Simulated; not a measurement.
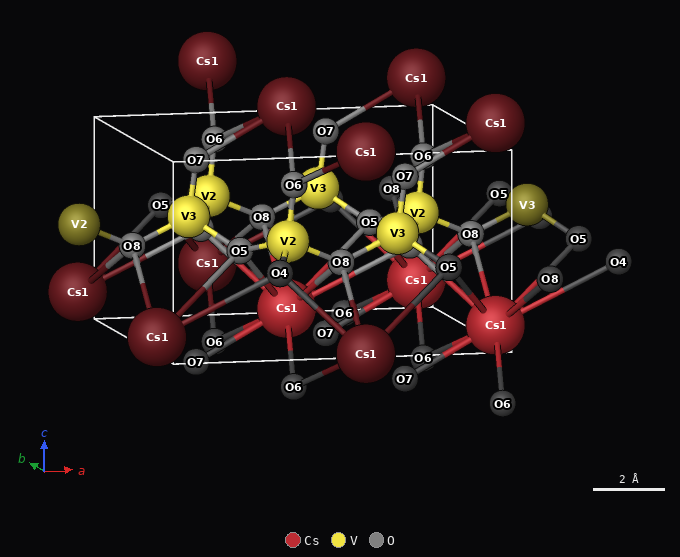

Figure 1. The input geometry (ball-and-stick view of the cell 2 times as large as that of the calculation, set on its symmetry axes, seen slightly off an axis; neighbours outside the cell are drawn fainter; atoms are numbered from 1 in the order of the input).

CsV2O5: single-point calculation (part 1 of 2)

CsV2O5 (Cm, 8 atoms in the cell), computed with DFT PBE+U, scalar-relativistic, plane waves, PAW, Ueff = 3.25 eV on V d, spin-polarised.

The structure derives from a Materials Project entry. Figures and captions count atoms from 1; the log counts them from 0 in places.

Input file:
```yaml
crystal:
  lattice:
    - [0.0, 5.7791111156, 0.0]
    - [-0.3758808922, 0.0, 5.904235431]
    - [5.2305580008, -2.8895555578, 0.0]
  atoms:
    - { symbol: Cs, position: [0.951481, 0.136965, 0.902962] }
    - { symbol: V, position: [0.338819, 0.588265, 0.677638] }
    - { symbol: V, position: [0.662024, 0.609066, 0.324048], spin: 2.0 }
    - { symbol: O, position: [0.004279, 0.489716, 0.512206] }
    - { symbol: O, position: [0.507927, 0.489716, 0.512206] }
    - { symbol: O, position: [0.355566, 0.866877, 0.711132] }
    - { symbol: O, position: [0.6841385, 0.888186, 0.368277] }
    - { symbol: O, position: [0.496103, 0.474113, 0.992206] }
magnetization:
  spin_polarized: true
basis:
  ecutwfc: 420
  fft_grid_basis: typed
kpoints:
  mp_grid: { grid: [6, 4, 6] }
hamiltonian:
  xc: pbe
  hubbard: { sites: [{ species: V, l: d, u_eff: 3.25 }] }
  pseudopotentials: { kind: paw }
scf:
  occupations: { method: gaussian, width: 0.05 }
output:
  forces: true
  stress: true
  eigenvalues: true
  bader: true
  write_density: true
  volumetric_format: npy
  populations: true
  elf: true
```

Command:
```bash
dft run input.yaml --threads 2 --pin off --max-ram 4096MiB --backend cpu --events-out ev --progress --plain --runs-dir out
```

What the program printed:
```
Cs: projections on atomic orbitals take those of the free atom [Kr 4d10] 5s2 5p6 6s1, of charge +0.00 (hamiltonian.pseudopotentials.projection_atoms); the dataset's partial waves leave at most 8.5e-6 of an orbital's norm unspanned inside its sphere
V: projections on atomic orbitals take those of the free atom [Ne] 3s2 3p6 3d3 4s2, of charge +0.00 (hamiltonian.pseudopotentials.projection_atoms); the dataset's partial waves leave at most 5.8e-7 of an orbital's norm unspanned inside its sphere
O: projections on atomic orbitals take those of the free atom [He] 2s2 2p4, of charge +0.00 (hamiltonian.pseudopotentials.projection_atoms); the dataset's partial waves leave at most 1.9e-8 of an orbital's norm unspanned inside its sphere
Engine: dft, aarch64-unknown-linux-gnu
Pseudopotentials: kind: paw
Pseudopotential: Cs, paw, valence charge 9, recommended cutoff 420 eV (normal), Cs.paw
Pseudopotential: V, paw, valence charge 13, recommended cutoff 420 eV (normal), V.paw
Pseudopotential: O, paw, valence charge 6, recommended cutoff 420 eV (normal), O.paw
Functional definition: PBE
  parameter kappa = 0.804
  parameter beta = 0.06672455060314922
  exchange = pbe_x(kappa = kappa, mu = beta*pi^2/3)
  correlation = pbe_c(beta = beta)
Crystal: 8 atoms, lattice volume = 178.473 Å³
Basis set: ecut = 420 eV, 3481 PW (Γ), exchange–correlation on 80×80×80 points (8 copies of the dense FFT grid, shifted against one another)
Bands: 42, of which v1, the nominal top of the filled ones, is band 33 counted from 1 (32 counted from 0)
Symmetry: 2 space group operations
Space group: Cm (ITA 8), of the structure as read, at distance tolerance 5.6e-5 Å
Magnetic group: BNS 8.32 (UNI 39), of the structure as read, at distance tolerance 5.6e-5 Å
k-points: 47 of 144 (time reversal used)
Non-local potential: Cs, projectors of the file, l = 0: 3, l = 1: 2, l = 2: 2, l = 3: 2
Non-local potential: V, projectors of the file, l = 0: 3, l = 1: 2, l = 2: 3, l = 3: 1
Non-local potential: O, projectors of the file, l = 0: 2, l = 1: 2, l = 2: 1
PAW form: soft (Blöchl's): semilocal exchange-correlation on the pseudo side does not see the compensation charge
PAW one-centre angular grid: Cs, 194 points (default); XC on 64 Gauss nodes
PAW one-centre angular grid: V, 590 points (default); XC on 64 Gauss nodes
PAW one-centre angular grid: O, 110 points (default); XC on 64 Gauss nodes
Initial density: superposition of atomic densities (chi_scale 0.1, normalization cell, long waves kept (reshape's long-wave potential 0.01 eV rms))
Starting moments: Σ|m| = 2 μB on 1 of 8 sites
Initial wavefunctions: pseudopotential atomic-orbital guess
Functional: x = pbe(κ = 0.804, μ = 0.2195149727645171), c = pbe(β = 0.06672455060314922)
SCF iter   1: F=—  HF=-14332.792699 eV  |F-HF|=—  |Δ(HF+E_count)|=         —  Δρ=3.46e-2 (↑2.82e-2 ↓3.46e-2)  dr2=5.98e0  dr2_m=5.24e-1  M=1.000 μB ∫|m|=2.197 μB  β_m=0.30  ethr=3.10e-3  ⟨swp⟩=6.9  Hψ=15353  notcnv=0
preconditioner: auto → Resta (q_TF=auto, 2.306 Å⁻¹)  ε∞=4.7  [insulator: Δε(μ)=0.268 eV  Ē_g=9.933 eV  σ=0.050 eV  W_gap=1.00  n_scr=28 (ndim 8)  ℏωp=19.1 eV  f_vac=0.119  D(μ)=0.00/eV (n_scr^D=0)  ε∞_Penn≈4.7]
spin=Collinear: Resta preconditioning applied to the charge; magnetization (m = ρ↑ − ρ↓) channel mixes plain (no charge-response kernel on spin).
SCF iter   2: F=—  HF=-14332.464225 eV  |F-HF|=—  |Δ(HF+E_count)|=   3.28e-1  Δρ=2.61e-2 (↑2.61e-2 ↓2.16e-2)  dr2=2.35e0  dr2_m=4.86e-1  M=1.000 μB ∫|m|=1.875 μB  β_m=0.30  ethr=3.10e-3  ⟨swp⟩=3.3  Hψ=7133  notcnv=0  defer=335
SCF iter   3: F=—  HF=-14332.426457 eV  |F-HF|=—  |Δ(HF+E_count)|=   3.78e-2  Δρ=1.67e-2 (↑1.60e-2 ↓1.67e-2)  dr2=1.16e0  dr2_m=2.19e-1  M=1.000 μB ∫|m|=1.913 μB  β_m=0.30  ethr=3.10e-3  ⟨swp⟩=2.4  Hψ=4979  notcnv=0  defer=335
SCF iter   4: F=—  HF=-14332.330746 eV  |F-HF|=—  |Δ(HF+E_count)|=   9.57e-2  Δρ=1.14e-2 (↑1.14e-2 ↓9.47e-3)  dr2=1.30e-1  dr2_m=1.48e-1  M=1.000 μB ∫|m|=1.836 μB  β_m=0.30  ethr=1.78e-3  ⟨swp⟩=2.2  Hψ=7601  notcnv=0  defer=324
SCF iter   5: F=—  HF=-14332.426765 eV  |F-HF|=—  |Δ(HF+E_count)|=   9.60e-2  Δρ=8.28e-3 (↑8.28e-3 ↓7.31e-3)  dr2=7.70e-2  dr2_m=8.82e-2  M=1.000 μB ∫|m|=1.772 μB  β_m=0.30  ethr=2.00e-4  ⟨swp⟩=2.1  Hψ=5352  notcnv=0  defer=324
SCF iter   6: F=—  HF=-14332.491280 eV  |F-HF|=—  |Δ(HF+E_count)|=   6.45e-2  Δρ=6.46e-3 (↑6.46e-3 ↓5.57e-3)  dr2=2.77e-2  dr2_m=5.49e-2  M=1.000 μB ∫|m|=1.733 μB  β_m=0.30  ethr=1.18e-4  ⟨swp⟩=2.2  Hψ=5321  notcnv=0  defer=330
SCF iter   7: F=—  HF=-14332.536179 eV  |F-HF|=—  |Δ(HF+E_count)|=   4.49e-2  Δρ=4.95e-3 (↑4.13e-3 ↓4.95e-3)  dr2=7.17e-3  dr2_m=3.22e-2  M=1.000 μB ∫|m|=1.703 μB  β_m=0.30  ethr=4.26e-5  ⟨swp⟩=2.1  Hψ=6278  notcnv=0  defer=330
SCF iter   8: F=—  HF=-14332.561042 eV  |F-HF|=—  |Δ(HF+E_count)|=   2.49e-2  Δρ=3.80e-3 (↑3.80e-3 ↓3.64e-3)  dr2=2.16e-3  dr2_m=2.20e-2  M=1.000 μB ∫|m|=1.665 μB  β_m=0.30  ethr=1.10e-5  ⟨swp⟩=2.0  Hψ=6107  notcnv=0  defer=330
Mixer restart at iter 8: flushing history
spin-set hold released at iteration 8 (site moments contracting): the magnetisation degrees of freedom join the quasi-Newton model from the next iteration; the mixer history was flushed
SCF iter   9: F=—  HF=-14332.575011 eV  |F-HF|=—  |Δ(HF+E_count)|=   1.40e-2  Δρ=3.03e-3 (↑3.03e-3 ↓2.99e-3)  dr2=1.19e-3  dr2_m=1.46e-2  M=1.000 μB ∫|m|=1.636 μB  β_m=0.57  ethr=3.32e-6  ⟨swp⟩=1.9  Hψ=5683  notcnv=0  defer=330
SCF iter  10: F=—  HF=-14332.600449 eV  |F-HF|=—  |Δ(HF+E_count)|=   2.54e-2  Δρ=2.07e-3 (↑2.07e-3 ↓2.90e-4)  dr2=7.77e-3  dr2_m=2.11e-3  M=1.000 μB ∫|m|=1.516 μB  β_m=0.60  ethr=1.84e-6  ⟨swp⟩=2.9  Hψ=7828  notcnv=0  defer=331
SCF iter  11: F=—  HF=-14332.600980 eV  |F-HF|=—  |Δ(HF+E_count)|=   5.31e-4  Δρ=9.66e-4 (↑4.47e-4 ↓9.66e-4)  dr2=8.54e-4  dr2_m=7.30e-4  M=1.000 μB ∫|m|=1.488 μB  β_m=0.80  ethr=1.84e-6  ⟨swp⟩=2.0  Hψ=7307  notcnv=0  defer=330
SCF iter  12: F=—  HF=-14332.601758 eV  |F-HF|=—  |Δ(HF+E_count)|=   7.78e-4  Δρ=3.52e-4 (↑2.82e-4 ↓3.52e-4)  dr2=2.41e-4  dr2_m=1.01e-4  M=1.000 μB ∫|m|=1.455 μB  β_m=0.84  ethr=1.31e-6  ⟨swp⟩=2.0  Hψ=5909  notcnv=0  defer=330
SCF iter  13: F=—  HF=-14332.601972 eV  |F-HF|=—  |Δ(HF+E_count)|=   2.15e-4  Δρ=4.57e-4 (↑4.57e-4 ↓3.54e-4)  dr2=1.32e-3  dr2_m=1.20e-5  M=1.000 μB ∫|m|=1.440 μB  β_m=0.57  ethr=3.71e-7  ⟨swp⟩=2.1  Hψ=6609  notcnv=0  defer=323  recentre
SCF iter  14: F=—  HF=-14332.601825 eV  |F-HF|=—  |Δ(HF+E_count)|=   1.47e-4  Δρ=9.21e-5 (↑7.69e-5 ↓9.21e-5)  dr2=3.89e-5  dr2_m=3.87e-6  M=1.000 μB ∫|m|=1.440 μB  β_m=0.55  ethr=3.71e-7  ⟨swp⟩=2.0  Hψ=6492  notcnv=0  defer=323
SCF iter  15: F=—  HF=-14332.601825 eV  |F-HF|=—  |Δ(HF+E_count)|=   5.25e-7  Δρ=3.57e-5 (↑3.57e-5 ↓2.79e-5)  dr2=3.06e-6  dr2_m=1.00e-6  M=1.000 μB ∫|m|=1.437 μB  β_m=0.58  ethr=5.99e-8  ⟨swp⟩=2.0  Hψ=5679  notcnv=0  defer=323
SCF iter  16: F=—  HF=-14332.601826 eV  |F-HF|=—  |Δ(HF+E_count)|=   9.48e-7  Δρ=1.70e-5 (↑1.66e-5 ↓1.70e-5)  dr2=2.34e-7  dr2_m=3.98e-7  M=1.000 μB ∫|m|=1.436 μB  β_m=0.79  ethr=4.71e-9  ⟨swp⟩=2.0  Hψ=5561  notcnv=0  defer=323
SCF iter  17: F=—  HF=-14332.601827 eV  |F-HF|=—  |Δ(HF+E_count)|=   8.23e-7  Δρ=9.02e-6 (↑9.02e-6 ↓5.34e-6)  dr2=2.08e-7  dr2_m=4.03e-8  M=1.000 μB ∫|m|=1.436 μB  β_m=0.82  ethr=1.54e-10  ⟨swp⟩=10.6  Hψ=17114  notcnv=0
SCF iter  18: F=—  HF=-14332.601827 eV  |F-HF|=—  |Δ(HF+E_count)|=   4.28e-8  Δρ=5.41e-6 (↑5.41e-6 ↓4.46e-6)  dr2=1.11e-7  dr2_m=1.33e-8  M=1.000 μB ∫|m|=1.436 μB  β_m=0.79  ethr=3.21e-10  ⟨swp⟩=2.0  Hψ=5828  notcnv=0
iter 19 did not close the SCF: its close was put off for a magnetic moment that had not settled (scf_convergence_deferred on its scf_iter line)
SCF iter  19: F=-14332.601827 eV  HF=-14332.601827 eV  |F-HF|=3.49e-8  |Δ(HF+E_count)|=   1.34e-9  Δρ=2.93e-6 (↑2.93e-6 ↓2.56e-6)  dr2=4.11e-8  dr2_m=4.38e-9  M=1.000 μB ∫|m|=1.435 μB  β_m=0.74  ethr=1.54e-10  ⟨swp⟩=3.9  Hψ=10293  notcnv=0
SCF iter  20: F=-14332.601827 eV  HF=-14332.601827 eV  |F-HF|=2.40e-8  |Δ(HF+E_count)|=   1.29e-9  Δρ=2.43e-6 (↑2.43e-6 ↓1.67e-6)  dr2=2.66e-8  dr2_m=1.89e-9  M=1.000 μB ∫|m|=1.435 μB  ethr=6.32e-11  ⟨swp⟩=1.1  Hψ=10535  notcnv=0
SCF 1 converged in 20 iterations: F = -14332.601827 eV  dr2 = 2.66e-8
  greatest PAW one-centre occupation: 1.000 electrons in one spin orbital (limit 2), on the V atom at site 1 (counted from 0), in its partial waves of l = 0
Initial density: read from a saved state, or passed on in memory by an earlier SCF of this step, an earlier step, the calling program or the single point that the run made first
Starting moments: Σ|m| = 2 μB on 1 of 8 sites; this step starts from the density that it was given
SCF iter   1: F=—  HF=-14332.127734 eV  |F-HF|=—  |Δ(HF+E_count)|=         —  Δρ=8.88e-3 (↑8.88e-3 ↓2.27e-6)  dr2=1.10e-1  dr2_m=3.22e-2  M=1.000 μB ∫|m|=1.574 μB  ethr=1.54e-6  ⟨swp⟩=1.0  Hψ=27773  notcnv=0
preconditioner: auto → Resta (q_TF=auto, 2.306 Å⁻¹)  ε∞=4.4  [insulator: Δε(μ)=0.835 eV  Ē_g=10.583 eV  σ=0.050 eV  W_gap=1.00  n_scr=28 (ndim 8)  ℏωp=19.5 eV  f_vac=0.259  D(μ)=0.00/eV (n_scr^D=0)  ε∞_Penn≈4.4]
spin=Collinear: Resta preconditioning applied to the charge; magnetization (m = ρ↑ − ρ↓) channel mixes plain (no charge-response kernel on spin).
SCF iter   2: F=—  HF=-14332.602372 eV  |F-HF|=—  |Δ(HF+E_count)|=         —  Δρ=7.37e-4 (↑7.37e-4 ↓6.13e-4)  dr2=4.32e-3  dr2_m=3.23e-5  M=1.000 μB ∫|m|=1.430 μB  ethr=1.54e-6  ⟨swp⟩=1.0  Hψ=12812  notcnv=0
SCF iter   3: F=—  HF=-14332.601838 eV  |F-HF|=—  |Δ(HF+E_count)|=   5.34e-4  Δρ=1.50e-4 (↑1.50e-4 ↓7.79e-5)  dr2=1.30e-4  dr2_m=3.73e-6  M=1.000 μB ∫|m|=1.433 μB  ethr=1.54e-6  ⟨swp⟩=1.0  Hψ=8272  notcnv=0
SCF iter   4: F=—  HF=-14332.601828 eV  |F-HF|=—  |Δ(HF+E_count)|=   9.98e-6  Δρ=3.52e-5 (↑3.28e-5 ↓3.52e-5)  dr2=9.65e-6  dr2_m=1.61e-7  M=1.000 μB ∫|m|=1.434 μB  ethr=2.01e-7  ⟨swp⟩=1.0  Hψ=8272  notcnv=0
SCF iter   5: F=—  HF=-14332.601827 eV  |F-HF|=—  |Δ(HF+E_count)|=   8.53e-7  Δρ=9.51e-6 (↑9.51e-6 ↓7.56e-6)  dr2=6.47e-7  dr2_m=1.91e-8  M=1.000 μB ∫|m|=1.435 μB  ethr=1.48e-8  ⟨swp⟩=1.0  Hψ=8272  notcnv=0
SCF iter   6: F=—  HF=-14332.601827 eV  |F-HF|=—  |Δ(HF+E_count)|=   7.79e-8  Δρ=3.68e-6 (↑2.19e-6 ↓3.68e-6)  dr2=6.08e-8  dr2_m=3.30e-9  M=1.000 μB ∫|m|=1.435 μB  ethr=1.54e-10  ⟨swp⟩=1.1  Hψ=8278  notcnv=0
SCF iter   7: F=-14332.601827 eV  HF=-14332.601827 eV  |F-HF|=3.40e-9  |Δ(HF+E_count)|=   2.98e-9  Δρ=9.70e-7 (↑9.70e-7 ↓5.63e-7)  dr2=3.75e-9  dr2_m=3.24e-10  M=1.000 μB ∫|m|=1.435 μB  ethr=9.36e-11  ⟨swp⟩=1.0  Hψ=9021  notcnv=0
SCF iter   8: F=-14332.601827 eV  HF=-14332.601827 eV  |F-HF|=3.45e-9  |Δ(HF+E_count)|=  1.46e-11  Δρ=9.77e-7 (↑9.77e-7 ↓5.71e-7)  dr2=3.82e-9  dr2_m=3.27e-10  M=1.000 μB ∫|m|=1.435 μB  ethr=5.77e-12  ⟨swp⟩=1.0  Hψ=11233  notcnv=0
SCF 2 converged in 8 iterations: F = -14332.601827 eV  dr2 = 3.82e-9
Symmetry: 1 space group operations
k-points: 76 of 144 (time reversal used)
```

Timing: the run behind this (8 atoms in its input) needed 22 min (wall time) on 2 threads of Arm Neoverse N1, with a peak memory of 2.5 GiB. The host was shared, so the time is rough. The program was a development build.
